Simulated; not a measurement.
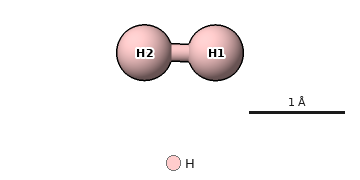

Fig. 1: The structure as given in the input (ball-and-stick view, seen at a tilt; atoms are numbered from 1 in the order of the input). Bond lengths as drawn: H–H 0.75 Å.

# Geometry relaxation, with input and output: H2

- system: H2
- method: RKS PBE0-D4/def2-TZVP

Figures and captions count atoms from 1; the log counts them from 0 in places.

Output
```
Functional definition: PBE0
  name "PBE0"
  cite "Adamo & Barone, J. Chem. Phys. 110, 6158 (1999) doi:10.1063/1.478522"
  cite "Perdew, Burke & Ernzerhof, Phys. Rev. Lett. 77, 3865 (1996) doi:10.1103/PhysRevLett.77.3865"
  parent pbe
  parameter a = 0.25
  parameter kappa = 0.804
  parameter beta = 0.06672455060314922
  exchange = (1 - a)*pbe_x(kappa = kappa, mu = beta*pi^2/3) + a*exact_x
  correlation = pbe_c(beta = beta)
88 factors; their error is unknown
mean field evaluation 1: about -31.7047 eV, gradient 5.0e0 eV
mean field evaluation 2: about -31.7888 eV, gradient 7.3e-1 eV
mean field evaluation 4: about -31.7886 eV, gradient 6.0e-2 eV
mean field evaluation 8: about -31.7886 eV, gradient 1.7e-5 eV
mean field -31.78859808 eV, -1.1682094323 hartree, gradient 1.7e-5 eV, S^2 0.000000; 0 other end points of the search recorded, 0 dependent functions left out
the calculation of the forces begins
reference -31.78861395 eV, -1.1682100156 hartree; 1, 1 occupied and 11, 11 virtual orbitals, 88 factors
relax step   1: F+E_penalty+E_count = -31.79020521 eV  Δ(F+E_penalty+E_count) = +0.000e0 eV  max|allowed force component| = 5.605e-2 eV/Å  Δτ_max = 0.0000 Å  (15 SCF iters, accepted)
these checks for a lower state are left out or cut short: starts, cluster_reference, orbital_swaps, neighbouring_geometries, increment
88 factors; their error is unknown
mean field evaluation 16: about -31.7887 eV, gradient 7.2e-6 eV
mean field -31.78865272 eV, -1.1682114402 hartree, gradient 7.2e-6 eV, S^2 0.000000; 0 other end points of the search recorded, 0 dependent functions left out
the calculation of the forces begins
reference -31.78866858 eV, -1.1682120232 hartree; 1, 1 occupied and 11, 11 virtual orbitals, 88 factors
relax step   2: F+E_penalty+E_count = -31.79025927 eV  Δ(F+E_penalty+E_count) = -5.406e-5 eV  max|allowed force component| = 1.289e-3 eV/Å  Δτ_max = 0.0008 Å  (14 SCF iters, accepted)
88 factors; their error is unknown
mean field -31.78865272 eV, -1.1682114402 hartree, gradient 7.3e-6 eV, S^2 0.000000; 1 other end points of the search recorded, 0 dependent functions left out
the calculation of the forces begins
reference -31.78866858 eV, -1.1682120232 hartree; 1, 1 occupied and 11, 11 virtual orbitals, 88 factors
Total energy: -31.79027513 eV, -1.1682710629 hartree
Atom 0 at     0.680328    -2.999985     0.239191 Å, force     0.000454     0.001289     0.000428 eV/Å
Atom 1 at     0.917045    -2.328436     0.462210 Å, force    -0.000454    -0.001289    -0.000428 eV/Å
Dipole moment:     0.000000     0.000000     0.000000 e Å
```

Trajectory as extended XYZ (Å, eV, eV/Å), 2 frames, from step=1 to step=2
```
2
Properties=species:S:1:pos:R:3:forces:R:3 step=1 energy=-31.79021
H     0.6801   -3.0007    0.2389    0.0198   0.0561   0.0186
H     0.9173   -2.3277    0.4625   -0.0198  -0.0561  -0.0186
2
Properties=species:S:1:pos:R:3:forces:R:3 step=2 energy=-31.79026
H     0.6803   -3.0000    0.2392    0.0005   0.0013   0.0004
H     0.9170   -2.3284    0.4622   -0.0005  -0.0013  -0.0004
```

The run was set up as follows.

Input file
```yaml
crystal:
  periodic: [false, false, false]
  atoms:
    - {symbol: H, position_ang: [0.680059, -3.000747, 0.238938]}
    - {symbol: H, position_ang: [0.917314, -2.327674, 0.462463]}
basis:
  gaussian: {orbitals: def2-TZVP}
hamiltonian: {xc: pbe0, dispersion: d4}
relax: {f_tol: 0.005, max_steps: 200}
```

Launch command:
```bash
dft run in.yaml --threads 4 --pin off --events-out ev --progress --plain --max-ram 9574MiB
```

Summary

```tsv
quantity	value
outcome	converged
total energy	−31.7903 eV
mean-field energy	−31.7887 eV
dispersion energy	−0.0016 eV
SCF solution under orbital rotations	stable
largest force (length of the vector) at the end	0.001 eV/Å
dipole moment	0.00 D
hardware	4 threads of AMD EPYC, 31 GiB of memory available, shared host
peak memory	0.43 GiB
```

Run time: the PBE0-D4/def2-TZVP relaxation behind this (2 atoms in its input) took 0.15 s on 4 threads of AMD EPYC 7R43. The machine was shared, and the program was a development build.
